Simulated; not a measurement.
Single-point calculation, with input and output: Co (part 1 of 2)

- system: Co (slab, 12 atoms in the cell)
- method: DFT, PBEsol, plane waves, PAW, spin-polarised

The structure derives from an entry of the Crystallography Open Database. Figures and captions count atoms from 1; the log counts them from 0 in places.

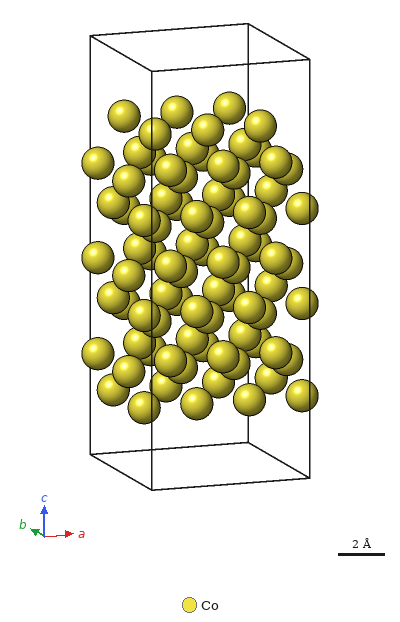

**Figure 1.** The structure as given in the input (spheres-only view of the 3 × 2 repeat of the cell, with the vacuum cut short, seen slightly off an axis). An atom can appear more than once, as a periodic image.

### Input file
```yaml
crystal:
  lattice:
    - [2.4564239303, 0.0, 0.0]
    - [0.0, 3.9694120595, 0.0]
    - [0.0, 0.0, 27.0548446481]
  atoms:
    - { symbol: Co, position: [0.0, 0.25, 0.2821332674], spin: 1.8 }
    - { symbol: Co, position: [0.0, 0.75, 0.3273119725], spin: 1.8 }
    - { symbol: Co, position: [0.5, 0.25, 0.3567376119], spin: 1.8 }
    - { symbol: Co, position: [0.5, 0.75, 0.4073653513], spin: 1.8 }
    - { symbol: Co, position: [0.0, 0.25, 0.4350431656], spin: 1.8 }
    - { symbol: Co, position: [0.0, 0.75, 0.486493046], spin: 1.8 }
    - { symbol: Co, position: [0.5, 0.25, 0.5135079673], spin: 1.8 }
    - { symbol: Co, position: [0.5, 0.75, 0.5649573471], spin: 1.8 }
    - { symbol: Co, position: [0.0, 0.25, 0.5926342621], spin: 1.8 }
    - { symbol: Co, position: [0.0, 0.75, 0.6432619825], spin: 1.8 }
    - { symbol: Co, position: [0.5, 0.25, 0.672687159], spin: 1.8 }
    - { symbol: Co, position: [0.5, 0.75, 0.7178668675], spin: 1.8 }
basis:
  ecutwfc: 420
kpoints:
  mp_grid: { grid: [14, 9, 1], shift: [0.5, 0.5, 0.0] }
hamiltonian:
  xc: pbesol
scf:
  occupations: { method: gaussian, width: 0.1 }
  convergence: { dr2_threshold: 1.0e-09 }
output:
  forces: true
  eigenvalues: true
magnetization:
  spin_polarized: true
efield:
  axis: 3
  dipole_correction: true
  ramp_width: 0.04
```

Launched with:
```bash
dft run input.yaml --threads 4 --pin off --max-ram 10240MiB --backend cpu --events-out ev --progress --plain --runs-dir out
```

### Output
```
Engine: dft, x86_64-unknown-linux-gnu
Pseudopotentials: kind: paw
Pseudopotential: Co, paw, valence charge 17, recommended cutoff 420 eV (normal), Co.paw
Functional definition: PBEsol
  exchange = pbesol_x
  correlation = pbesol_c
Crystal: 12 atoms, lattice volume = 263.800 Å³
Basis set: ecut = 420 eV, 5139 PW (Γ), exchange–correlation on 36×54×384 points (8 copies of the dense FFT grid, shifted against one another)
Bands: 136, of which v1, the nominal top of the filled ones, is band 102 counted from 1 (101 counted from 0)
Symmetry: 4 space group operations
k-points: 35 of 126
Non-local potential: Co, projectors of the file, l = 0: 3, l = 1: 2, l = 2: 3, l = 3: 1
PAW form: soft (Blöchl's): semilocal exchange-correlation on the pseudo side does not see the compensation charge
PAW frozen core: Co, regenerated for the run's functional, and the local potential with it (the file was generated under x = pbe(κ = 0.804, μ = 0.2195149727645171), c = pbe(β = 0.06672455060314922))
PAW one-centre angular grid: Co, 590 points (default); XC on 64 Gauss nodes
Initial density: superposition of atomic densities (neutral atoms: chi_scale 0, normalization atom)
Starting moments: Σ|m| = 21.6 μB on 12 of 12 sites
Initial wavefunctions: pseudopotential atomic-orbital guess
Functional: x = pbesol(κ = 0.804, μ = 0.12345679012345678), c = pbesol(β = 0.046)
SCF iter   1: F=—  HF=-61108.419307 eV  |F-HF|=—  |Δ(HF+E_count)|=         —  Δρ=7.26e-2 (↑3.68e-2 ↓7.26e-2)  dr2=3.83e1  dr2_m=3.07e0  M=20.963 μB ∫|m|=21.528 μB  β_m=1.00  ethr=3.10e-3  p=-0.000 e·Å  D=-1.82e-9 V/Å  ΔV_dip=0.00 eV  dr2_dipole=5.66e-7  V_vac-E_F(+/−)=7.58/7.58 eV  ⟨swp⟩=8.5  Hψ=44975  notcnv=0  defer=619
Mixer restart at iter 1: flushing history
efield: sawtooth ramp at fractional position 0.9800 (placed from the atoms, in the widest stretch of the axis that holds none; the zero of the levels goes with the place), width 0.0400; the density the first Hamiltonian is built on has a dipole p = -0.000 e·Å; the dipole correction subtracts the counter field D = -1.82e-9 V/Å, which shifts the + side's vacuum level by +0.00 eV against the − side's; the planar-averaged density in the ramp window peaks in size at 3.0e-6 e/Å³
preconditioner: auto → LDOS  [metal: Δε(μ)=0.005 eV  Ē_g=7.868 eV  σ=0.100 eV  W_gap=0.03  n_scr=66 (ndim 8)  ℏωp=23.8 eV  f_vac=0.472  D(μ)=10.70/eV (n_scr^D=74)]
spin=Collinear: LDOS preconditioning applied to the charge; magnetization (m = ρ↑ − ρ↓) channel mixes plain (no charge-response kernel on spin).
SCF iter   2: F=—  HF=-61102.018681 eV  |F-HF|=—  |Δ(HF+E_count)|=    6.40e0  Δρ=2.63e-2 (↑2.63e-2 ↓8.56e-3)  dr2=3.18e0  dr2_m=4.48e-1  M=20.853 μB ∫|m|=22.103 μB  β_m=0.30  ethr=3.10e-3  p=0.000 e·Å  D=1.62e-4 V/Å  ΔV_dip=-0.00 eV  dr2_dipole=1.44e-3  V_vac-E_F(+/−)=5.70/5.71 eV  ⟨swp⟩=3.6  Hψ=21111  notcnv=0  defer=1237
density mixer auto → msr1: a metal under ldos (density of states about μ 2.97 of a free-electron gas's, 66 screened modes)
SCF iter   3: F=—  HF=-61106.120543 eV  |F-HF|=—  |Δ(HF+E_count)|=    4.10e0  Δρ=1.48e-2 (↑1.48e-2 ↓9.94e-3)  dr2=4.78e-1  dr2_m=3.25e-1  M=20.649 μB ∫|m|=21.957 μB  β_m=0.44  ethr=1.56e-3  p=-0.000 e·Å  D=-8.47e-5 V/Å  ΔV_dip=0.00 eV  dr2_dipole=2.17e-3  V_vac-E_F(+/−)=5.09/5.09 eV  ⟨swp⟩=2.8  Hψ=15413  notcnv=0  defer=1247
SCF iter   4: F=—  HF=-61110.241051 eV  |F-HF|=—  |Δ(HF+E_count)|=    4.12e0  Δρ=1.12e-2 (↑1.12e-2 ↓9.13e-3)  dr2=4.43e-1  dr2_m=1.43e-1  M=20.380 μB ∫|m|=21.796 μB  β_m=0.49  ethr=2.35e-4  p=-0.000 e·Å  D=-8.83e-5 V/Å  ΔV_dip=0.00 eV  dr2_dipole=1.95e-3  V_vac-E_F(+/−)=4.48/4.48 eV  ⟨swp⟩=2.7  Hψ=18434  notcnv=0  defer=1247
SCF iter   5: F=—  HF=-61111.460191 eV  |F-HF|=—  |Δ(HF+E_count)|=    1.22e0  Δρ=4.10e-3 (↑4.10e-3 ↓2.52e-3)  dr2=8.28e-2  dr2_m=4.97e-3  M=20.230 μB ∫|m|=21.631 μB  β_m=0.62  ethr=2.17e-4  p=-0.000 e·Å  D=-2.86e-4 V/Å  ΔV_dip=0.01 eV  dr2_dipole=4.80e-4  V_vac-E_F(+/−)=4.49/4.48 eV  ⟨swp⟩=2.1  Hψ=14945  notcnv=0  defer=1247
SCF iter   6: F=—  HF=-61111.720202 eV  |F-HF|=—  |Δ(HF+E_count)|=   2.60e-1  Δρ=2.66e-3 (↑2.66e-3 ↓2.05e-3)  dr2=3.82e-2  dr2_m=1.47e-3  M=20.158 μB ∫|m|=21.602 μB  β_m=0.75  ethr=4.06e-5  p=-0.000 e·Å  D=-3.24e-4 V/Å  ΔV_dip=0.01 eV  dr2_dipole=1.47e-5  V_vac-E_F(+/−)=4.40/4.39 eV  ⟨swp⟩=2.4  Hψ=19624  notcnv=0  defer=1251
SCF iter   7: F=—  HF=-61111.795084 eV  |F-HF|=—  |Δ(HF+E_count)|=   7.49e-2  Δρ=1.60e-3 (↑1.37e-3 ↓1.60e-3)  dr2=1.58e-2  dr2_m=4.91e-4  M=20.075 μB ∫|m|=21.570 μB  β_m=0.66  ethr=1.87e-5  p=0.000 e·Å  D=9.20e-5 V/Å  ΔV_dip=-0.00 eV  dr2_dipole=2.18e-4  V_vac-E_F(+/−)=4.29/4.29 eV  ⟨swp⟩=2.1  Hψ=17060  notcnv=0  defer=1267
SCF iter   8: F=—  HF=-61111.792177 eV  |F-HF|=—  |Δ(HF+E_count)|=   2.91e-3  Δρ=3.79e-4 (↑3.79e-4 ↓3.32e-4)  dr2=6.28e-4  dr2_m=7.98e-5  M=20.062 μB ∫|m|=21.569 μB  β_m=0.65  ethr=7.75e-6  p=-0.000 e·Å  D=-1.59e-4 V/Å  ΔV_dip=0.00 eV  dr2_dipole=4.01e-5  V_vac-E_F(+/−)=4.26/4.26 eV  ⟨swp⟩=2.9  Hψ=18873  notcnv=0  defer=1278
SCF iter   9: F=—  HF=-61111.792665 eV  |F-HF|=—  |Δ(HF+E_count)|=   4.89e-4  Δρ=1.12e-4 (↑1.12e-4 ↓1.11e-4)  dr2=6.37e-5  dr2_m=1.35e-5  M=20.068 μB ∫|m|=21.571 μB  β_m=0.68  ethr=3.08e-7  p=0.000 e·Å  D=2.27e-5 V/Å  ΔV_dip=-0.00 eV  dr2_dipole=6.45e-6  V_vac-E_F(+/−)=4.27/4.27 eV  ⟨swp⟩=2.5  Hψ=17851  notcnv=0  defer=1277
SCF iter  10: F=—  HF=-61111.792680 eV  |F-HF|=—  |Δ(HF+E_count)|=   1.48e-5  Δρ=8.39e-5 (↑7.71e-5 ↓8.39e-5)  dr2=5.37e-5  dr2_m=1.41e-6  M=20.067 μB ∫|m|=21.572 μB  β_m=0.58  ethr=3.12e-8  p=-0.000 e·Å  D=-4.78e-5 V/Å  ΔV_dip=0.00 eV  dr2_dipole=9.64e-6  V_vac-E_F(+/−)=4.27/4.27 eV  ⟨swp⟩=2.4  Hψ=17191  notcnv=0  defer=1277
SCF iter  11: F=—  HF=-61111.792676 eV  |F-HF|=—  |Δ(HF+E_count)|=   4.23e-6  Δρ=5.13e-5 (↑5.13e-5 ↓2.47e-5)  dr2=8.46e-6  dr2_m=9.76e-7  M=20.068 μB ∫|m|=21.573 μB  β_m=0.55  ethr=2.63e-8  p=-0.000 e·Å  D=-2.87e-6 V/Å  ΔV_dip=0.00 eV  dr2_dipole=2.49e-7  V_vac-E_F(+/−)=4.26/4.26 eV  ⟨swp⟩=2.6  Hψ=17628  notcnv=0  defer=1277
SCF iter  12: F=—  HF=-61111.792675 eV  |F-HF|=—  |Δ(HF+E_count)|=   8.32e-7  Δρ=2.19e-5 (↑7.71e-6 ↓2.19e-5)  dr2=1.54e-6  dr2_m=2.84e-7  M=20.068 μB ∫|m|=21.573 μB  β_m=0.58  ethr=4.15e-9  p=0.000 e·Å  D=8.24e-7 V/Å  ΔV_dip=-0.00 eV  dr2_dipole=4.31e-9  V_vac-E_F(+/−)=4.26/4.26 eV  ⟨swp⟩=3.0  Hψ=18270  notcnv=0  defer=1277
SCF iter  13: F=—  HF=-61111.792676 eV  |F-HF|=—  |Δ(HF+E_count)|=   6.23e-7  Δρ=1.28e-5 (↑6.92e-6 ↓1.28e-5)  dr2=6.76e-7  dr2_m=7.37e-8  M=20.068 μB ∫|m|=21.573 μB  β_m=0.54  ethr=7.56e-10  p=-0.000 e·Å  D=-2.09e-6 V/Å  ΔV_dip=0.00 eV  dr2_dipole=1.27e-8  V_vac-E_F(+/−)=4.26/4.26 eV  ⟨swp⟩=2.1  Hψ=13462  notcnv=0  defer=1277
SCF iter  14: F=—  HF=-61111.792676 eV  |F-HF|=—  |Δ(HF+E_count)|=   4.54e-7  Δρ=6.49e-6 (↑6.49e-6 ↓2.83e-6)  dr2=1.39e-7  dr2_m=1.76e-8  M=20.068 μB ∫|m|=21.574 μB  β_m=0.46  ethr=3.31e-10  p=0.000 e·Å  D=9.99e-8 V/Å  ΔV_dip=-0.00 eV  dr2_dipole=5.40e-9  V_vac-E_F(+/−)=4.26/4.26 eV  ⟨swp⟩=2.6  Hψ=18813  notcnv=0  defer=1277
SCF iter  15: F=—  HF=-61111.792676 eV  |F-HF|=—  |Δ(HF+E_count)|=   2.18e-8  Δρ=1.34e-6 (↑1.25e-6 ↓1.34e-6)  dr2=6.28e-9  dr2_m=2.52e-9  M=20.068 μB ∫|m|=21.574 μB  β_m=0.54  ethr=6.83e-11  p=0.000 e·Å  D=5.14e-7 V/Å  ΔV_dip=-0.00 eV  dr2_dipole=6.00e-10  V_vac-E_F(+/−)=4.26/4.26 eV  ⟨swp⟩=2.4  Hψ=14840  notcnv=0  defer=1277
SCF iter  16: F=—  HF=-61111.792676 eV  |F-HF|=—  |Δ(HF+E_count)|=   1.45e-8  Δρ=7.76e-7 (↑5.64e-7 ↓7.76e-7)  dr2=2.38e-9  dr2_m=3.51e-10  M=20.068 μB ∫|m|=21.574 μB  β_m=0.47  ethr=3.08e-12  p=0.000 e·Å  D=3.03e-7 V/Å  ΔV_dip=-0.00 eV  dr2_dipole=7.61e-12  V_vac-E_F(+/−)=4.26/4.26 eV  ⟨swp⟩=3.1  Hψ=18911  notcnv=0  defer=1277
SCF iter  17: F=—  HF=-61111.792676 eV  |F-HF|=—  |Δ(HF+E_count)|=   2.19e-9  Δρ=3.37e-7 (↑2.37e-7 ↓3.37e-7)  dr2=3.57e-10  dr2_m=1.27e-10  M=20.068 μB ∫|m|=21.574 μB  β_m=0.69  ethr=1.17e-12  p=0.000 e·Å  D=3.21e-7 V/Å  ΔV_dip=-0.00 eV  dr2_dipole=1.06e-11  V_vac-E_F(+/−)=4.26/4.26 eV  ⟨swp⟩=2.2  Hψ=13871  notcnv=0  defer=1277
SCF iter  18: F=-61111.792676 eV  HF=-61111.792676 eV  |F-HF|=8.66e-10  |Δ(HF+E_count)|=  8.88e-10  Δρ=3.78e-7 (↑2.18e-7 ↓3.78e-7)  dr2=8.93e-10  dr2_m=3.98e-11  M=20.068 μB ∫|m|=21.574 μB  ethr=1.00e-12  p=0.000 e·Å  D=2.30e-7 V/Å  ΔV_dip=-0.00 eV  dr2_dipole=3.35e-11  V_vac-E_F(+/−)=4.26/4.26 eV  ⟨swp⟩=12.9  Hψ=53633  notcnv=0
SCF 1 converged in 18 iterations: F = -61111.792676 eV  dr2 = 8.93e-10
  greatest PAW one-centre occupation: 1.002 electrons in one spin orbital (limit 2), on the Co atom at site 11 (counted from 0), in its partial waves of l = 1
```

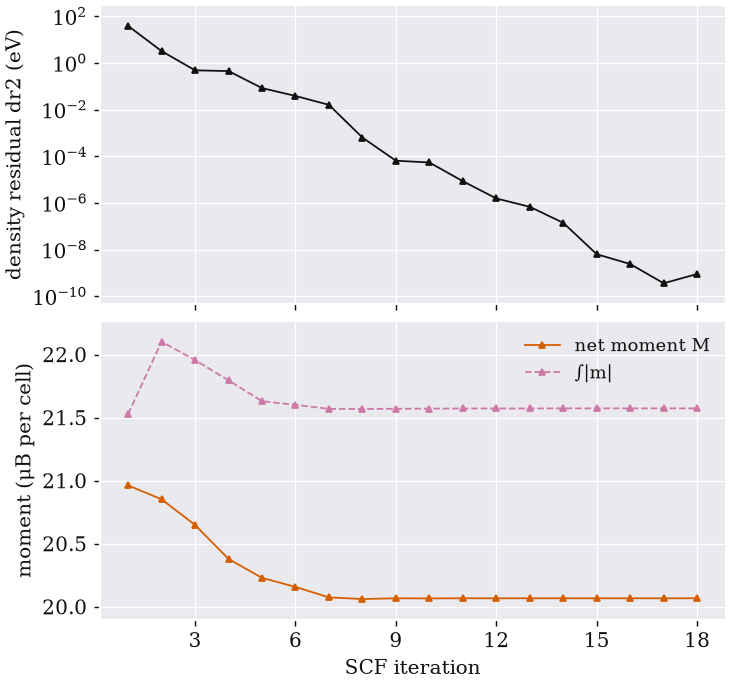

**Figure 2.** Convergence of the self-consistent field: density residual dr2 and magnetic moment against the SCF iteration. The residual comes down, with one marked jump up, by a factor of about 2.5, at step 18. The net moment goes from 21.0 to 20.1 μB per cell.

```
SCF converged after 18 iterations
Magnetization: 20.0680 μB (112.0340 up, 91.9660 down)
Absolute magnetization: 21.5808 μB (∫|ρ↑−ρ↓|, with the PAW one-centre terms)
Spin contamination: 0.2915 ħ² per cell (⟨S²⟩ above its minimum at these occupations)
Per-site moments (μB) at R_I (Å): [(1.8893302963848841, 0.9614951409681372), (1.7607897984391871, 0.9614951409681372), (1.6474104288471916, 0.974624926463427), (1.6573329978634355, 0.9947329786311029), (1.653968861056013, 0.9999730347676435), (1.6605101517464649, 0.9999730347676435), (1.6605034074003266, 0.9999698268478263), (1.6539582367444388, 0.9999698268478263), (1.6573191269859953, 0.9947328581903216), (1.6474075249996467, 0.9746300794703111), (1.760792790341979, 0.9615010131875353), (1.8893350659924901, 0.9615010131875353)]
Free energy (F): -61111.792676 eV
Harris-Foulkes:  -61111.792676 eV  (|F-HF|=8.66e-10)
Internal energy: -61111.741599 eV  (E = F + TS)
E sigma→0 (E₀):  -61111.767138 eV
Entropy (-TS):   -0.051077 eV (-4.256 meV/atom)
Fermi energy:    7.060518 eV
Dipole field:    D = -0.000007 V/Å  (p = -0.000010 e·Å, saw-weighted, corrected)
Work function:   Φ+ = 4.2618 eV   Φ− = 4.2616 eV
Levels:          The Fermi level and band energies are counted from a zero that moves with the ramp; work functions are not
--- Per-component energies (eV) ---
  E_band       = -5290.087984
  E_kinetic    = 5452.287633
  E_local      = -519571.468898  (includes V_loc(G=0)·N_el)
  E_nonlocal   = 5481.236422
  E_hartree    = 255830.465096
  E_xc         = -1890.489817
  E_vxc        = -2450.744170  (∫ρ·V_xc dr)
  E_paw        = -17801.282484  (= ΣΔE_a)
  E_vpaw       = -5862.340730  (= ΣTr[D̂ρ^β])
  E_aug_tail   = 0.000715  (compensation charges beyond the density's cutoff)
  E_efield     = 0.000000  (sawtooth field / dipole correction)
  E_vefield    = -0.000000  (∫n·V_field dr)
  E_ewald      = 211385.248702
  E_core_change = 2.261031  (= ΣΔE_core)
  E_smearing   = -0.051077  (= −TS)
  E_closure    = -0.000000  (closes the sum)
  Σ components = -61111.792676   (vs F -61111.792676, Δ=0.00e0)
```

The run behind this (12 atoms in its input) needed 79 s (wall time) on 4 threads of Intel Xeon 6975P-C (Granite Rapids), with a peak memory of 2.2 GiB. The host was shared, and the program was a development build.
